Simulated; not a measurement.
# Charge state −2 of Sc_Si in SiO2 (P3_121)

How does the lattice of SiO2 (P3_121) respond to Sc_Si at charge −2, and which states lie at the filling edge? The model is a cell of 72 host atoms with 1 Si taken out and 1 Sc put in.

Method: plane-wave PAW DFT, r2SCAN; relaxation and single points of a defect supercell at fixed charge in a uniform background.

### Step 1. Set-up

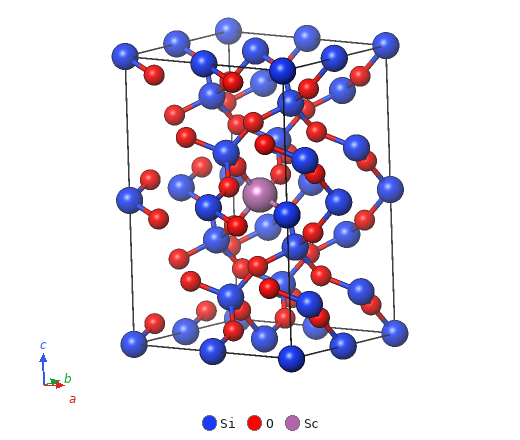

The cell as given, slightly off an axis (silicon blue, oxygen red, scandium purple). Bonds to atoms that aren't drawn are left out. Some periodic images of atoms are drawn too.

The cell holds 72 atoms: 23 Si, 48 O and 1 Sc. Cell: a = 9.842 Å, b = 9.842 Å, c = 10.833 Å, α = 90.0°, β = 90.0°, γ = 120.0°. It derives from SiO2 (space group P3_121). Nearest the centre at fractional (0.266, 0.266, 0.500): Sc10 at 0.00 Å, O9 at 1.61 Å, O14 at 1.61 Å, O16 at 1.62 Å, O4 at 1.62 Å, Si30 at 3.06 Å, Si38 at 3.06 Å, Si12 at 3.06 Å. The cell carries charge −2.

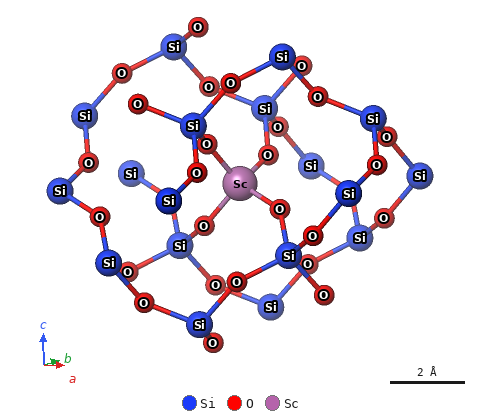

The atoms within 5 Å of the centre.

The host's dielectric constants go in as inputs: (2.49, 2.49, 2.52) for the electrons alone, (4.64, 4.64, 4.86) with the ions, computed on the host (DFPT, PBEsol, on the r2SCAN cell), and a cell off the functional's own equilibrium shifts the ionic part.

The cell's shortest repeat is 9.8 Å.

The run is spin-polarised, with the moment locked to 1 μB.

### Step 2. Geometry, r2SCAN

Each atom starts 0.05 Å or so off its site in a random direction: a symmetric start keeps its symmetry, and would miss off-centre moves and Jahn–Teller distortions. Forces are taken at one point at (¼, ¼, ¼). The cell holds 2 electrons more than the neutral one, with a uniform background that keeps it neutral on the whole. The electron count is odd, so at least one spin is unpaired; this run locks the moment at 1 μB.

qm2_M1.relax/input.yaml reads:

```yaml
crystal:
  lattice:
    - [9.84220413, 0.0, 0.0]
    - [-4.92110207, 8.52359881, 0.0]
    - [0.0, 0.0, 10.83306953]
  atoms:
    - { symbol: Si, position: [0.26551436, 0.26551436, 0.0] }
    - { symbol: Si, position: [0.0, 0.23448564, 0.33333333] }
    - { symbol: Si, position: [0.23448564, 0.0, 0.16666667] }
    - { symbol: O, position: [0.13451903, 0.2066065, 0.39229212] }
    - { symbol: O, position: [0.2933935, 0.42791253, 0.05895878] }
    - { symbol: O, position: [0.07208747, 0.36548097, 0.22562545] }
    - { symbol: O, position: [0.2066065, 0.13451903, 0.10770788] }
    - { symbol: O, position: [0.36548097, 0.07208747, 0.27437455] }
    - { symbol: O, position: [0.42791253, 0.2933935, 0.44104122] }
    - { symbol: Sc, position: [0.26551436, 0.26551436, 0.5], spin: 1.0 }
    - { symbol: Si, position: [0.0, 0.23448564, 0.83333333] }
    - { symbol: Si, position: [0.23448564, 0.0, 0.66666667] }
    - { symbol: O, position: [0.13451903, 0.2066065, 0.89229212] }
    - { symbol: O, position: [0.2933935, 0.42791253, 0.55895878] }
    - { symbol: O, position: [0.07208747, 0.36548097, 0.72562545] }
    - { symbol: O, position: [0.2066065, 0.13451903, 0.60770788] }
    - { symbol: O, position: [0.36548097, 0.07208747, 0.77437455] }
    - { symbol: O, position: [0.42791253, 0.2933935, 0.94104122] }
    - { symbol: Si, position: [0.26551436, 0.76551436, 0.0] }
    - { symbol: Si, position: [0.0, 0.73448564, 0.33333333] }
    - { symbol: Si, position: [0.23448564, 0.5, 0.16666667] }
    - { symbol: O, position: [0.13451903, 0.7066065, 0.39229212] }
    - { symbol: O, position: [0.2933935, 0.92791253, 0.05895878] }
    - { symbol: O, position: [0.07208747, 0.86548097, 0.22562545] }
    - { symbol: O, position: [0.2066065, 0.63451903, 0.10770788] }
    - { symbol: O, position: [0.36548097, 0.57208747, 0.27437455] }
    - { symbol: O, position: [0.42791253, 0.7933935, 0.44104122] }
    - { symbol: Si, position: [0.26551436, 0.76551436, 0.5] }
    - { symbol: Si, position: [0.0, 0.73448564, 0.83333333] }
    - { symbol: Si, position: [0.23448564, 0.5, 0.66666667] }
    - { symbol: O, position: [0.13451903, 0.7066065, 0.89229212] }
    - { symbol: O, position: [0.2933935, 0.92791253, 0.55895878] }
    - { symbol: O, position: [0.07208747, 0.86548097, 0.72562545] }
    - { symbol: O, position: [0.2066065, 0.63451903, 0.60770788] }
    - { symbol: O, position: [0.36548097, 0.57208747, 0.77437455] }
    - { symbol: O, position: [0.42791253, 0.7933935, 0.94104122] }
    - { symbol: Si, position: [0.76551436, 0.26551436, 0.0] }
    - { symbol: Si, position: [0.5, 0.23448564, 0.33333333] }
    - { symbol: Si, position: [0.73448564, 0.0, 0.16666667] }
    - { symbol: O, position: [0.63451903, 0.2066065, 0.39229212] }
    - { symbol: O, position: [0.7933935, 0.42791253, 0.05895878] }
    - { symbol: O, position: [0.57208747, 0.36548097, 0.22562545] }
    - { symbol: O, position: [0.7066065, 0.13451903, 0.10770788] }
    - { symbol: O, position: [0.86548097, 0.07208747, 0.27437455] }
    - { symbol: O, position: [0.92791253, 0.2933935, 0.44104122] }
    - { symbol: Si, position: [0.76551436, 0.26551436, 0.5] }
    - { symbol: Si, position: [0.5, 0.23448564, 0.83333333] }
    - { symbol: Si, position: [0.73448564, 0.0, 0.66666667] }
    - { symbol: O, position: [0.63451903, 0.2066065, 0.89229212] }
    - { symbol: O, position: [0.7933935, 0.42791253, 0.55895878] }
    - { symbol: O, position: [0.57208747, 0.36548097, 0.72562545] }
    - { symbol: O, position: [0.7066065, 0.13451903, 0.60770788] }
    - { symbol: O, position: [0.86548097, 0.07208747, 0.77437455] }
    - { symbol: O, position: [0.92791253, 0.2933935, 0.94104122] }
    - { symbol: Si, position: [0.76551436, 0.76551436, 0.0] }
    - { symbol: Si, position: [0.5, 0.73448564, 0.33333333] }
    - { symbol: Si, position: [0.73448564, 0.5, 0.16666667] }
    - { symbol: O, position: [0.63451903, 0.7066065, 0.39229212] }
    - { symbol: O, position: [0.7933935, 0.92791253, 0.05895878] }
    - { symbol: O, position: [0.57208747, 0.86548097, 0.22562545] }
    - { symbol: O, position: [0.7066065, 0.63451903, 0.10770788] }
    - { symbol: O, position: [0.86548097, 0.57208747, 0.27437455] }
    - { symbol: O, position: [0.92791253, 0.7933935, 0.44104122] }
    - { symbol: Si, position: [0.76551436, 0.76551436, 0.5] }
    - { symbol: Si, position: [0.5, 0.73448564, 0.83333333] }
    - { symbol: Si, position: [0.73448564, 0.5, 0.66666667] }
    - { symbol: O, position: [0.63451903, 0.7066065, 0.89229212] }
    - { symbol: O, position: [0.7933935, 0.92791253, 0.55895878] }
    - { symbol: O, position: [0.57208747, 0.86548097, 0.72562545] }
    - { symbol: O, position: [0.7066065, 0.63451903, 0.60770788] }
    - { symbol: O, position: [0.86548097, 0.57208747, 0.77437455] }
    - { symbol: O, position: [0.92791253, 0.7933935, 0.94104122] }
  host:
    repeats: [2, 2, 2]
    atoms:
      - { symbol: Si, position: [0.53102872, 0.53102872, 0.0] }
      - { symbol: Si, position: [0.0, 0.46897128, 0.66666667] }
      # ... 7 more atoms of the perfect host
total_charge: -2
basis:
  ecutwfc: 500
  xc_grid: 2
hamiltonian:
  xc: r2scan
  pseudopotentials: { kind: paw, paw: { folder: soft_1 } }
kpoints:
  mp_grid: { grid: [1, 1, 1], shift: [0.25, 0.25, 0.25] }
magnetization:
  spin_polarized: true
  initial_magnetization: 1
  spin_locking: { lock_magnetization: hard }
scf:
  occupations: { method: fixed }
  max_iter: 80
output:
  forces: true
  charged_corrections:
    epsilon: [2.49, 2.49, 2.52]
    static_epsilon: [4.64, 4.64, 4.86]
    defect_position: [0.265514, 0.265514, 0.5]
relax:
  f_tol: 0.02
  max_steps: 80
  random_displacement: { amplitude: 0.05, seed: 9163 }
checkpoint:
  write: "../qm2_M1.relax.run"
  compress: false
  write_wavefunctions: true
  write_every: 100000
```

The run is started by

```bash
$ dft run input.yaml --threads 4 --pin off --max-ram 7536MiB --backend cpu --events-out ev --progress --plain --runs-dir out
```

Numbers of over 12 decimals in the logs are rounded to 6 here.

Output:

```text
[... repeated set-up lines and file paths are left out, and long positions are rounded to six places ...]
Warning: This run holds its total moment fixed (magnetization.spin_locking.lock_magnetization: hard) and mixes its density by anderson or broyden (scf.mixing.algorithm, typed or taken by auto). [...]
Engine: dft, aarch64-unknown-linux-gnu
Pseudopotentials: kind: paw
Pseudopotential: Si, paw, valence charge 4, recommended cutoff 500 eV (meta_gga), soft_1/Si.paw
Pseudopotential: O, paw, valence charge 6, recommended cutoff 500 eV (meta_gga), soft_1/O.paw
Pseudopotential: Sc, paw, valence charge 11, recommended cutoff 500 eV (meta_gga), soft_1/Sc.paw
Functional definition: r2SCAN
  parameter k0 = 0.174
  parameter k1 = 0.065
  parameter a1 = 4.9479
  exchange = r2scan_x(k0 = k0, k1 = k1, a1 = a1)
  correlation = r2scan_c
Crystal: 72 atoms, lattice volume = 908.797 Å³
Basis set: ecut = 500 eV, 23025 PW (Γ), exchange–correlation on 144×144×160 points (8 copies of the dense FFT grid, shifted against one another)
Bands: 269, of which v1, the nominal top of the filled ones, is band 197 counted from 1 (196 counted from 0)
Symmetry: 1 space group operations
k-points: 1
Non-local potential: Si, projectors of the file, l = 0: 2, l = 1: 2, l = 2: 1
Non-local potential: O, projectors of the file, l = 0: 2, l = 1: 2, l = 2: 1
Non-local potential: Sc, projectors of the file, l = 0: 3, l = 1: 2, l = 2: 3, l = 3: 1
PAW form: soft (Blöchl's): semilocal exchange-correlation on the pseudo side does not see the compensation charge
PAW frozen core: Si, regenerated for the run's functional (the file was generated under x = pbe(κ = 0.804, μ = 0.219515), c = pbe(β = 0.066725))
PAW frozen core: O, regenerated for the run's functional (the file was generated under x = pbe(κ = 0.804, μ = 0.219515), c = pbe(β = 0.066725))
PAW frozen core: Sc, regenerated for the run's functional (the file was generated under x = pbe(κ = 0.804, μ = 0.219515), c = pbe(β = 0.066725))
PAW one-centre angular grid: Si, 302 points (default); XC on 160 Gauss nodes
PAW one-centre angular grid: O, 302 points (default); XC on 160 Gauss nodes
PAW one-centre angular grid: Sc, 590 points (default); XC on 224 Gauss nodes
Initial density: superposition of atomic densities (chi_scale 0.1, normalization cell, long waves kept (reshape's long-wave potential 0.34 eV rms))
Starting moments: Σ|m| = 1 μB on 1 of 72 sites
Initial wavefunctions: pseudopotential atomic-orbital guess
Functional: x = r2scan, c = r2scan; τ floored in thin density (d = 2e-4 eV/Å³)
SCF iter   1: F=—  HF=-44235.680640 eV  |F-HF|=—  |Δ(HF+E_count)|=         —  Δρ=6.42e-2 (↑6.42e-2 ↓6.39e-2)  dr2=1.78e2  dr2_τ=4.21e0  dr2_m=2.10e-1  M=1.000 μB ∫|m|=1.081 μB  β_m=1.20  ethr=3.10e-3  ⟨swp⟩=5.5  Hψ=1751  notcnv=0  defer=138
preconditioner: auto → Resta (q_TF=auto, 2.373 Å⁻¹)  ε∞=3.0  [insulator: Δε(μ)=0.047 eV  Ē_g=14.770 eV  n_scr=212 (ndim 8)  ℏωp=20.9 eV  f_vac=0.004  ε∞_Penn≈3.0]
spin=Collinear: Resta preconditioning applied to the charge; magnetization (m = ρ↑ − ρ↓) channel mixes plain (no charge-response kernel on spin).
SCF iter   2: F=—  HF=-44201.034908 eV  |F-HF|=—  |Δ(HF+E_count)|=    3.46e1  Δρ=3.37e-2 (↑3.25e-2 ↓3.37e-2)  dr2=4.58e1  dr2_τ=4.16e-1  dr2_m=3.11e-1  M=1.000 μB ∫|m|=1.119 μB  β_m=1.20  ethr=3.10e-3  ⟨swp⟩=3.5  Hψ=968  notcnv=0  defer=139  κ⁻¹=1.0e0(r=1)
SCF iter   3: F=—  HF=-44197.217227 eV  |F-HF|=—  |Δ(HF+E_count)|=    3.82e0  Δρ=1.69e-2 (↑1.65e-2 ↓1.69e-2)  dr2=5.49e0  dr2_τ=9.77e-2  dr2_m=7.09e-2  M=1.000 μB ∫|m|=1.135 μB  β_m=1.20  ethr=3.10e-3  ⟨swp⟩=3.0  Hψ=965  notcnv=0  defer=138  κ⁻¹=6.8e-2(r=2)
SCF iter   4: F=—  HF=-44198.110307 eV  |F-HF|=—  |Δ(HF+E_count)|=   8.93e-1  Δρ=1.10e-2 (↑1.10e-2 ↓1.09e-2)  dr2=2.05e0  dr2_τ=4.29e-2  dr2_m=5.65e-3  M=1.000 μB ∫|m|=1.065 μB  β_m=1.20  ethr=1.40e-3  ⟨swp⟩=2.0  Hψ=560  notcnv=0  defer=139  κ⁻¹=8.3e-3(r=3)
SCF iter   5: F=—  HF=-44198.411184 eV  |F-HF|=—  |Δ(HF+E_count)|=   3.01e-1  Δρ=2.83e-3 (↑2.72e-3 ↓2.83e-3)  dr2=1.66e-1  dr2_τ=4.19e-3  dr2_m=1.84e-3  M=1.000 μB ∫|m|=1.035 μB  β_m=1.20  ethr=5.22e-4  ⟨swp⟩=3.0  Hψ=803  notcnv=0  defer=141  κ⁻¹=2.2e-3(r=4)
SCF iter   6: F=—  HF=-44198.457353 eV  |F-HF|=—  |Δ(HF+E_count)|=   4.62e-2  Δρ=1.06e-3 (↑1.05e-3 ↓1.06e-3)  dr2=2.77e-2  dr2_τ=6.42e-4  dr2_m=1.34e-4  M=1.000 μB ∫|m|=1.035 μB  β_m=1.20  ethr=4.22e-5  ⟨swp⟩=3.5  Hψ=953  notcnv=0  defer=141  κ⁻¹=1.3e-4(r=5)
SCF iter   7: F=—  HF=-44198.468783 eV  |F-HF|=—  |Δ(HF+E_count)|=   1.14e-2  Δρ=5.77e-4 (↑5.77e-4 ↓5.63e-4)  dr2=7.38e-3  dr2_τ=1.67e-4  dr2_m=1.07e-4  M=1.000 μB ∫|m|=1.034 μB  β_m=1.20  ethr=7.05e-6  ⟨swp⟩=2.0  Hψ=749  notcnv=0  defer=141  κ⁻¹=4.1e-5(r=6)
SCF iter   8: F=—  HF=-44198.474320 eV  |F-HF|=—  |Δ(HF+E_count)|=   5.54e-3  Δρ=2.05e-4 (↑2.01e-4 ↓2.05e-4)  dr2=1.02e-3  dr2_τ=1.73e-5  dr2_m=4.48e-6  M=1.000 μB ∫|m|=1.033 μB  β_m=1.20  ethr=1.88e-6  ⟨swp⟩=2.0  Hψ=751  notcnv=0  defer=141  κ⁻¹=6.8e-6(r=7)
SCF iter   9: F=—  HF=-44198.474941 eV  |F-HF|=—  |Δ(HF+E_count)|=   6.20e-4  Δρ=8.97e-5 (↑8.57e-5 ↓8.97e-5)  dr2=1.96e-4  dr2_τ=3.49e-6  dr2_m=1.32e-6  M=1.000 μB ∫|m|=1.033 μB  β_m=1.20  ethr=2.59e-7  ⟨swp⟩=2.0  Hψ=745  notcnv=0  defer=141  κ⁻¹=1.2e-6(r=8)
[...]
relax step   8: F+E_penalty+E_count = -44209.22333629 eV  Δ(F+E_penalty+E_count) = -3.217e-4 eV  max|allowed force component| = 2.417e-2 eV/Å  Δτ_max = 0.0149 Å  (10 SCF iters, accepted)
[...]
relax step   9: F+E_penalty+E_count = -44209.22353037 eV  Δ(F+E_penalty+E_count) = -1.941e-4 eV  max|allowed force component| = 5.690e-3 eV/Å  Δτ_max = 0.0060 Å  (8 SCF iters, accepted)
NSCF: frozen V_eff on 1 k-points
the band table was solved once a step of the walk had ended and its energy, with any forces and stress, was formed, with the checks that follow a solve (2888 applications of the Hamiltonian). They found nothing against the state; [...]
iter 1 solved again at ethr=4.50e-12 eV; its pass at ethr=3.10e-3 eV (dr2=1.77e-8 eV) is discarded
SCF iter   1: F=—  HF=-44209.223530 eV  |F-HF|=—  |Δ(HF+E_count)|=         —  Δρ=9.54e-7 (↑9.54e-7 ↓9.48e-7)  dr2=1.77e-8  dr2_τ=4.01e-10  dr2_m=1.01e-10  M=1.000 μB ∫|m|=1.030 μB  β_m=1.20  ethr=4.50e-12  ⟨swp⟩=1.5  Hψ=1691  notcnv=0
SCF iter   2: F=-44209.223530 eV  HF=-44209.223530 eV  |F-HF|=8.56e-9  |Δ(HF+E_count)|=   3.71e-9  Δρ=6.91e-7 (↑6.91e-7 ↓6.90e-7)  dr2=1.06e-8  dr2_τ=2.11e-10  dr2_m=6.74e-12  M=1.000 μB ∫|m|=1.030 μB  ethr=4.50e-12  ⟨swp⟩=2.0  Hψ=939  notcnv=0
SCF 10 converged in 2 iterations: F = -44209.223530 eV  dr2 = 1.06e-8
NSCF: frozen V_eff on 1 k-points
the band table was solved once a step of the walk had ended and its energy, with any forces and stress, was formed, with the checks that follow a solve (1873 applications of the Hamiltonian). They found nothing against the state; [...]
SCF converged after 2 iterations
Stability not checked: this state was not tested for a lower state beside it, because the mixer in use, unlike msr1, does not test its closes by its own steps (another_mixer; see scf.mixing.algorithm and scf.lower_state_search)
Magnetization: 1.0000 μB (197.0000 up, 196.0000 down)
Absolute magnetization: 1.0293 μB (∫|ρ↑−ρ↓|, with the PAW one-centre terms)
Spin contamination: 0.0001 ħ² per cell (⟨S²⟩ above its minimum at these occupations)
Per-site moments (μB) at R_I (Å): [(0.00186446, 0.665943), (0.000840848, 0.650415), (0.00146765, 0.664876), [... 69 left out ...]
Free energy (F): -44209.223530 eV
Harris-Foulkes:  -44209.223530 eV  (|F-HF|=8.56e-9)
Internal energy: -44209.223530 eV  (E = F + TS)
E sigma→0 (E₀):  -44209.223530 eV
Fermi energy:    9.454319 (↑ 9.454319, ↓ 2.650894) eV
--- Per-component energies (eV) ---
  E_band       = -2069.332763
  E_kinetic    = 9591.560962
  E_local      = -24259.608814  (includes V_loc(G=0)·N_el)
  E_nonlocal   = 3113.336032
  E_hartree    = 8924.909094
  E_xc         = -4771.509130
  E_vxc        = -6316.053086  (∫ρ·V_xc dr)
  E_paw        = -20882.729005  (= ΣΔE_a)
  E_vpaw       = -2443.931914  (= ΣTr[D̂ρ^β])
  E_aug_tail   = 0.013557  (compensation charges beyond the density's cutoff)
  E_vtau       = 395.532316  (kinetic-family band-sum trace: ∫τ·v_τ [+ j·A + Jᵃ·Aᵃ] dr)
  E_ewald      = -15921.666600
  E_core_change = -3.529627  (= ΣΔE_core)
  E_smearing   = -0.000000  (= −TS)
  E_closure    = 0.000000  (closes the sum)
  E_deformation_potential = -24.052741  (in the stress; not in F)
  Σ components = -44209.223530   (vs F -44209.223530, Δ=0.00e0)
--- Forces (eV/Å), atoms counted from 1 ---
  atom   1  Si     0.00159045    -0.00159153     0.00032183
  atom   2  Si     0.00141570     0.00174361     0.00304775
  [... 1 atom left out ...]
  atom   4  O     -0.00128422    -0.00058133    -0.00301363
  [... 4 atoms left out ...]
  atom   9  O     -0.00161835    -0.00051715    -0.00009718
  atom  10  Sc     0.00530248     0.00365422     0.00516288
  [... 1 atom left out ...]
  atom  12  Si    -0.00131164    -0.00050444    -0.00017608
  [... 1 atom left out ...]
  atom  14  O      0.00130096    -0.00283001    -0.00338471
  [... 1 atom left out ...]
  atom  16  O     -0.00129849    -0.00005123    -0.00243121
  [... 13 atoms left out ...]
  atom  30  Si     0.00165354    -0.00006185    -0.00241709
  [... 1 atom left out ...]
  atom  32  O      0.00051921    -0.00006994    -0.00056627
  [... 5 atoms left out ...]
  atom  38  Si    -0.00568044    -0.00024522     0.00284271
  [... 34 atoms left out ...]
  max |Σ_I F_I| component: 6.55e-4 eV/Å
--- Charged-cell corrections in eV (Makov–Payne, q = -2.000 e, ε = [4.640, 4.640, 4.860]) ---
  F (periodic)     = -44209.223530  (uncorrected; the corrections below are reported, never added to it)
  E_corr1          = +1.791898  (monopole, q²α_M/2ε̄L, of the cell on which ε is isotropic)
  F Makov-Payne    = -44207.431632  (F + E_corr1; no measured alignment; for a localised charge, not one spread in a band: unchecked)
  no potential alignment in this run, which stands beside a crystal: run the host's input off dft write-host-input, and read the two finished runs by dft place-levels (neither reads a slab, a wire or a sheet, whose cell leaves a vacuum)
--- Band table (eV) ---
  k-point 0 ↑: bands = ["-45.0542", "-22.9915", "-22.9430", "-22.9372", [... 261 left out ...] "14.7887", "14.8252", "14.8917", "14.9331"]
  k-point 0 ↓: bands = ["-45.0475", "-22.9828", "-22.9342", "-22.9334", [... 261 left out ...] "14.8431", "14.8809", "14.9438", "14.9862"]
--- Relaxed structure (9 steps of the walk, 9 accepted, 0 SCFs on fresh bases) ---
  F+E_penalty+E_count = -44209.22353037 eV   max|allowed force component| = 5.690e-3 eV/Å
  atoms:
    - { symbol: Si, position: [0.271014, 0.271570, 0.000577] }
    - { symbol: Si, position: [0.000785, 0.226094, 0.324423] }
    [... 1 atom left out ...]
    - { symbol: O, position: [0.138131, 0.195820, 0.362182] }
    [... 4 atoms left out ...]
    - { symbol: O, position: [0.479754, 0.308863, 0.442810] }
    - { symbol: Sc, position: [0.282911, 0.284235, 0.500163] }
    [... 1 atom left out ...]
    - { symbol: Si, position: [0.226219, 0.002183, 0.676431] }
    [... 1 atom left out ...]
    - { symbol: O, position: [0.309035, 0.481379, 0.558435] }
    [... 1 atom left out ...]
    - { symbol: O, position: [0.196677, 0.140028, 0.638847] }
    [... 13 atoms left out ...]
    - { symbol: Si, position: [0.232348, 0.520807, 0.670598] }
    [... 1 atom left out ...]
    - { symbol: O, position: [0.286569, 0.943011, 0.557984] }
    [... 5 atoms left out ...]
    - { symbol: Si, position: [0.519956, 0.232740, 0.330701] }
    [... 34 atoms left out ...]
```

The job ended after 8.9 min (4 threads of Arm Neoverse V1, shared host; peak memory 3.6 GiB; 35 min of CPU time).

[end of part 1 of 2]

[Logs are printed without paths, hosts, clocks, repeated set-up lines and the standing remarks that a program may print on its own settings, such as how far it seeks lower states.]

[Hosts, paths, dates, database ids (printed as entryN), source tags and the programs' standing remarks are cut or masked in the printed files.]

[A defect's name tells the site on which it was built; relaxed atoms can leave that site.]

[For some hosts the program warned that the k-mesh of the response run may be too coarse for force constants and the static dielectric constant; such warnings are not shown here.]
